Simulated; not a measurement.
Single-point calculation, with input and output: SnO2

System: SnO2 (Cm, 6 atoms in the cell).
Method: DFT r2SCAN, scalar-relativistic, plane waves, PAW, no spin polarisation.

The structure derives from a Materials Project entry. It belongs to a series of runs on one base structure; here: atom 3 (O) moved by (-0.150, -0.300) A along [1 1 0] and z. Figures and captions count atoms from 1; the log counts them from 0 in places.

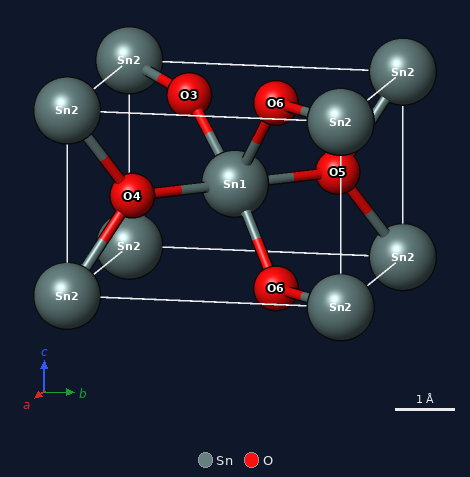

**Figure 1.** The input geometry (ball-and-stick view of the cell of the calculation, seen slightly off an axis; atoms are numbered from 1 in the order of the input). An atom can appear more than once, as a periodic image.

Input file
```yaml
crystal:
  lattice:
    - [4.7598181121, 0.0, 0.0]
    - [0.0, 4.7600576133, 0.0]
    - [0.0, 0.0, 3.2007107582]
  atoms:
    - { symbol: Sn, position: [0.5, 0.5, 0.5] }
    - { symbol: Sn, position: [0.0, 0.0, 0.0] }
    - { symbol: O, position: [0.2835787289, 0.2836757193, -0.0937291816] }
    - { symbol: O, position: [0.8058623571, 0.1940417737, 0.5] }
    - { symbol: O, position: [0.1941376429, 0.8059582263, 0.5] }
    - { symbol: O, position: [0.6941376429, 0.6940417737, 0.0] }
basis:
  ecutwfc: 500
kpoints:
  mp_grid: { grid: [6, 6, 8] }
hamiltonian:
  xc: r2scan
scf:
  occupations: { method: gaussian, width: 0.05 }
output:
  forces: true
  stress: true
  eigenvalues: true
  write_density: true
  write_potential: true
  elf: true
  volumetric_format: npy
```

Hardware: 2 threads of Intel Xeon @ 2.50GHz (Skylake/Cascade Lake), 189 GiB of memory available, shared host.

Run as:
```bash
dft run input.yaml --threads 2 --pin off --max-ram 5120MiB --backend cpu --events-out ev --progress --plain --runs-dir out
```

The program's output
```
Engine: dft, x86_64-unknown-linux-gnu
Pseudopotentials: kind: paw
Pseudopotential: Sn, paw, valence charge 14, recommended cutoff 500 eV (meta_gga), Sn.paw
Pseudopotential: O, paw, valence charge 6, recommended cutoff 500 eV (meta_gga), O.paw
Functional definition: r2SCAN
  parameter k0 = 0.174
  parameter k1 = 0.065
  parameter a1 = 4.9479
  exchange = r2scan_x(k0 = k0, k1 = k1, a1 = a1)
  correlation = r2scan_c
Crystal: 6 atoms, lattice volume = 72.519 Å³
Basis set: ecut = 500 eV, 1867 PW (Γ), exchange–correlation on 144×144×96 points (64 copies of the dense FFT grid, shifted against one another)
Bands: 32, of which v1, the nominal top of the filled ones, is band 26 counted from 1 (25 counted from 0)
Symmetry: 1 space group operations
Space group: P1 (ITA 1), of the structure as read, at distance tolerance 4.2e-5 Å
k-points: 148 of 288 (time reversal used)
Non-local potential: Sn, projectors of the file, l = 0: 2, l = 1: 2, l = 2: 2, l = 3: 2
Non-local potential: O, projectors of the file, l = 0: 2, l = 1: 2, l = 2: 1
PAW form: soft (Blöchl's): semilocal exchange-correlation on the pseudo side does not see the compensation charge
PAW frozen core: Sn, regenerated for the run's functional (the file was generated under x = pbe(κ = 0.804, μ = 0.2195149727645171), c = pbe(β = 0.06672455060314922))
PAW frozen core: O, regenerated for the run's functional (the file was generated under x = pbe(κ = 0.804, μ = 0.2195149727645171), c = pbe(β = 0.06672455060314922))
PAW one-centre angular grid: Sn, 590 points (default); XC on 249 of its mesh's 2787 points in the sphere
PAW one-centre angular grid: O, 302 points (default); XC on 160 Gauss nodes
Initial density: superposition of atomic densities (neutral atoms: chi_scale 0, normalization atom), corrected by the library's trained network
Initial wavefunctions: pseudopotential atomic-orbital guess
Functional: x = r2scan, c = r2scan; τ floored in thin density (d = 2e-4 eV/Å³)
SCF iter   1: F=—  HF=-14351.708358 eV  |F-HF|=—  |Δ(HF+E_count)|=         —  Δρ=1.04e-2  dr2=5.82e-2  dr2_τ=2.79e-1  ethr=1.77e-3  ⟨swp⟩=6.1  Hψ=20979  notcnv=0  defer=23
preconditioner: auto → Resta (q_TF=auto, 2.581 Å⁻¹)  ε∞=3.3  [insulator: Δε(μ)=1.606 eV  Ē_g=20.716 eV  σ=0.050 eV  W_gap=1.00  n_scr=18 (ndim 8)  ℏωp=31.4 eV  f_vac=0.029  D(μ)=0.00/eV (n_scr^D=0)  ε∞_Penn≈3.3]
SCF iter   2: F=—  HF=-14351.812185 eV  |F-HF|=—  |Δ(HF+E_count)|=   1.04e-1  Δρ=6.14e-3  dr2=1.50e-2  dr2_τ=1.05e-3  ethr=1.12e-4  ⟨swp⟩=2.0  Hψ=8924  notcnv=0  defer=250
SCF iter   3: F=—  HF=-14351.811310 eV  |F-HF|=—  |Δ(HF+E_count)|=   8.76e-4  Δρ=9.35e-4  dr2=5.80e-4  dr2_τ=1.10e-4  ethr=2.89e-5  ⟨swp⟩=1.0  Hψ=4486  notcnv=0  defer=250
SCF iter   4: F=—  HF=-14351.811376 eV  |F-HF|=—  |Δ(HF+E_count)|=   6.60e-5  Δρ=3.31e-4  dr2=5.78e-5  dr2_τ=7.74e-6  ethr=1.12e-6  ⟨swp⟩=2.2  Hψ=6703  notcnv=0  defer=250
SCF iter   5: F=—  HF=-14351.811379 eV  |F-HF|=—  |Δ(HF+E_count)|=   3.12e-6  Δρ=1.29e-4  dr2=1.10e-5  dr2_τ=1.39e-6  ethr=1.11e-7  ⟨swp⟩=2.0  Hψ=6554  notcnv=0  defer=250
SCF iter   6: F=—  HF=-14351.811379 eV  |F-HF|=—  |Δ(HF+E_count)|=   2.33e-7  Δρ=4.86e-5  dr2=1.87e-6  dr2_τ=1.07e-7  ethr=2.12e-8  ⟨swp⟩=2.0  Hψ=6134  notcnv=0  defer=250
SCF iter   7: F=-14351.811378 eV  HF=-14351.811378 eV  |F-HF|=6.65e-9  |Δ(HF+E_count)|=   3.89e-7  Δρ=9.51e-6  dr2=6.59e-8  dr2_τ=7.67e-9  ethr=1.92e-10  ⟨swp⟩=13.2  Hψ=38387  notcnv=0
SCF 1 converged in 7 iterations: F = -14351.811378 eV  dr2 = 6.59e-8
  greatest PAW one-centre occupation: 0.996 electrons in one spin orbital (limit 2), on the Sn atom at site 1 (counted from 0), in its partial waves of l = 2
SCF converged after 7 iterations
Free energy (F): -14351.811378 eV
Harris-Foulkes:  -14351.811378 eV  (|F-HF|=6.65e-9)
Internal energy: -14351.811378 eV  (E = F + TS)
E sigma→0 (E₀):  -14351.811378 eV
Fermi energy:    9.750024 eV
--- Per-component energies (eV) ---
  E_band       = -165.478958
  E_kinetic    = 1086.731690
  E_local      = -2895.271084  (includes V_loc(G=0)·N_el)
  E_nonlocal   = 131.862529
  E_hartree    = 1506.157720
  E_xc         = -1036.001724
  E_vxc        = -622.926915  (∫ρ·V_xc dr)
  E_paw        = -8986.355303  (= ΣΔE_a)
  E_vpaw       = -917.514199  (= ΣTr[D̂ρ^β])
  E_aug_tail   = 0.003905  (compensation charges beyond the density's cutoff)
  E_vtau       = 39.314172  (kinetic-family band-sum trace: ∫τ·v_τ [+ j·A + Jᵃ·Aᵃ] dr)
  E_ewald      = -4160.281988
  E_core_change = 1.342876  (= ΣΔE_core)
  E_smearing   = -0.000000  (= −TS)
  E_closure    = 0.000000  (closes the sum)
  Σ components = -14351.811378   (vs F -14351.811378, Δ=0.00e0)
--- Forces (eV/Å), atoms counted from 1 ---
  atom   1  Sn     0.17631155     0.17609709    -1.34824532
  atom   2  Sn    -0.89013632    -0.89032866     0.16452427
  atom   3  O      1.71125685     1.71166633     2.28422835
  atom   4  O     -0.55318529     0.05113636    -0.56903122
  atom   5  O      0.05104026    -0.55372564    -0.56899753
  atom   6  O     -0.49524151    -0.49480014     0.03756756
  max |Σ_I F_I| component: 4.61e-5 eV/Å
--- Stress (GPa, compression-positive) ---
        3.422237       3.751479      -1.569435
        3.751479       3.425427      -1.566802
       -1.569435      -1.566802       1.358995
  P = ⅓ Tr σ = 2.7356 GPa (27.356 kbar)
--- Band table (eV; the first three rows and the last of 148) ---
  k-point 0: bands = ["-12.9464", "-12.0393", "-11.9981", "-11.7830", "-11.6889", "-11.6544", "-11.6319", "-11.5509", "-11.4120", "-11.3746", "-10.7890", "-9.1713", "-9.0973", "-6.9853", "0.6090", "4.4941", "4.8920", "5.2048", "5.7002", "6.9453", "7.2435", "7.5326", "7.7237", "8.1298", "8.2844", "8.9724", "10.5277", "15.8405", "15.8709", "15.9364", "19.7438", "20.1069"]
  k-point 1: bands = ["-12.8837", "-12.1589", "-11.9179", "-11.7865", "-11.7797", "-11.6800", "-11.6440", "-11.6106", "-11.4113", "-11.3907", "-10.7079", "-8.9681", "-8.8199", "-7.1023", "0.6433", "4.5786", "5.0261", "5.0343", "5.7996", "6.1484", "7.0049", "7.1297", "7.1860", "8.1291", "8.2555", "8.8538", "11.4346", "16.1521", "16.5011", "16.5283", "19.0908", "20.6081"]
  k-point 2: bands = ["-12.7282", "-12.3824", "-12.1269", "-11.8934", "-11.7624", "-11.7008", "-11.6222", "-11.5311", "-11.4227", "-11.4078", "-10.4113", "-8.5428", "-8.2397", "-7.4440", "0.7779", "4.2880", "4.7134", "5.2613", "5.3343", "6.0464", "6.2196", "6.2423", "6.6003", "7.9949", "8.1333", "8.5294", "12.9902", "16.4519", "17.9000", "17.9691", "18.6424", "20.8403"]
  k-point 147: bands = ["-12.7539", "-12.5233", "-12.3142", "-12.1287", "-11.7374", "-11.6419", "-11.6143", "-11.4710", "-11.3964", "-11.3518", "-9.0019", "-8.7317", "-7.8922", "-7.5816", "0.8642", "1.3214", "3.9315", "3.9437", "5.9433", "6.3797", "6.7044", "6.8392", "7.8475", "8.0110", "8.1348", "8.1808", "13.7768", "14.3915", "18.5531", "18.6707", "19.7368", "20.9431"]
```

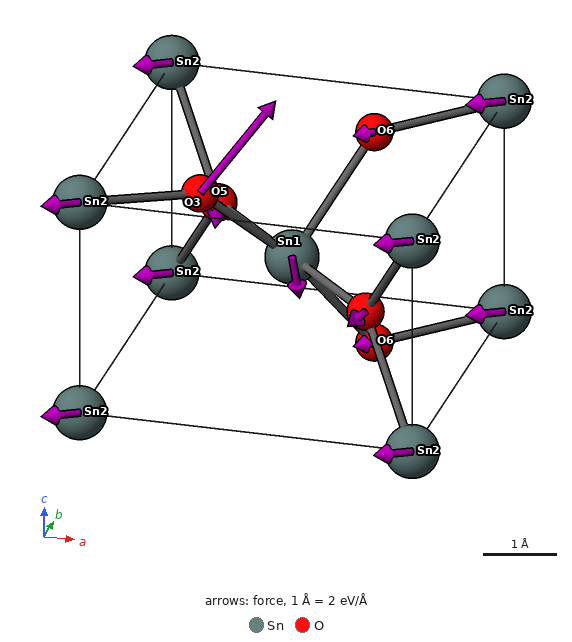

**Figure 2.** Forces on the atoms as pink arrows (ball-and-stick view of the cell of the calculation, seen at an oblique angle; atoms are numbered from 1 in the order of the input). The largest act on O3 (3.33 eV/Å); Sn1 (1.37 eV/Å); Sn2 (1.27 eV/Å). The geometry is not a stationary point of this energy.

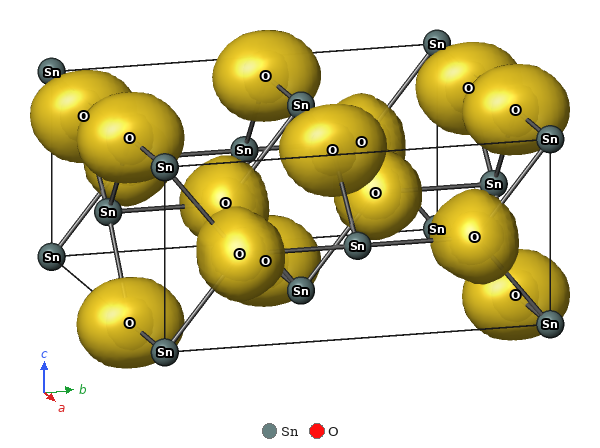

**Figure 3.** Isosurface of the electron localisation function at 0.75 (yellow), seen slightly off an axis. Only the valence region is drawn (cores and ρ < 0.01 e/Å³ removed). Sticks mark near contacts. The outline is the cell set on symmetry axes. Values along the shortest contacts: Sn–O (1.93 Å): the ELF is about 0.25 at the midpoint. Sn–O (2.06 Å): the ELF is about 0.25 at the midpoint. The fields are those of the smooth PAW valence density.

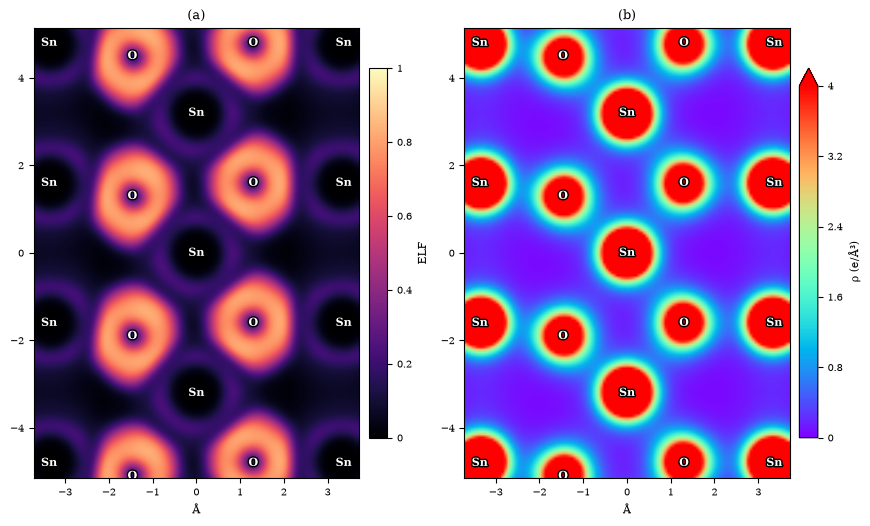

**Figure 4.** (a) ELF; (b) valence charge density (pseudo) on the (010) plane of the conventional cell. Sn–O (1.95 Å): the density is about 0.82 e/Å³ at the midpoint; the ELF is about 0.25 at the midpoint. Sn–O (2.07 Å): ρ at the midpoint is about 0.66 e/Å³; the ELF is about 0.25 at the midpoint. Away from the nuclei the density in this plane falls to 0.05 e/Å³ at its lowest.

Key numbers

- outcome: converged
- space group (tolerance 0.01 Å): Cm (8)
- electrons treated: 52
- free energy: −14351.8114 eV
- Fermi energy: 9.750 eV
- gap on the k-point mesh: 1.56 eV
- pressure: 2.74 GPa
- largest force (length of the vector): 3.328 eV/Å
- wall time: 77 s (CPU time 2.5 min)
- peak memory: 0.69 GiB
